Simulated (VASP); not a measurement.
# Neighbours in BaPd₂As₂, shell by shell

BaPd₂As₂, tetragonal, space group I4/mmm (No. 139), with a = 4.453 Å and c = 10.469 Å. The picture shows the structure after relaxing cell and atoms with PBEsol in VASP.

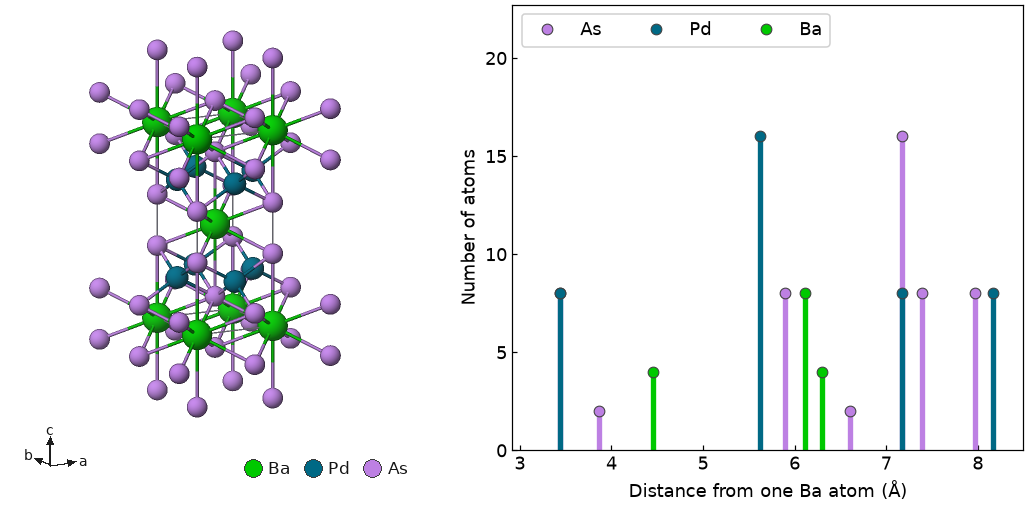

Counting outward from one Ba, the atoms come in shells: 8 As at 3.43 Å, 8 Pd at 3.44 Å, 2 As at 3.86 Å and 4 Ba at 4.45 Å. These are the distances at which a pair distribution function of the crystal peaks. The nearest other Ba atoms lie 4.45 Å away, 1.30 times as far as the first shell.

| distance (Å) | element | atoms |
| --- | --- | --- |
| 3.434 | As | 8 |
| 3.436 | Pd | 8 |
| 3.863 | As | 2 |
| 4.453 | Ba | 4 |
| 5.624 | Pd | 16 |
| 5.895 | As | 8 |
| 6.108 | Ba | 8 |
| 6.297 | Ba | 4 |
| 6.606 | As | 2 |
| 7.173 | As | 16 |
| 7.173 | Pd | 8 |
| 7.388 | As | 8 |
| 7.966 | As | 8 |
| 8.161 | Pd | 8 |

Run time: 8.6 min on 8 MPI ranks of Intel Xeon Platinum 8259CL at 2.50GHz (Skylake/Cascade Lake), shared host (VASP, cell relaxation, PBEsol, BaAs2Pd2, 5 atoms, k-mesh 10×10×10, cutoff 450 eV).
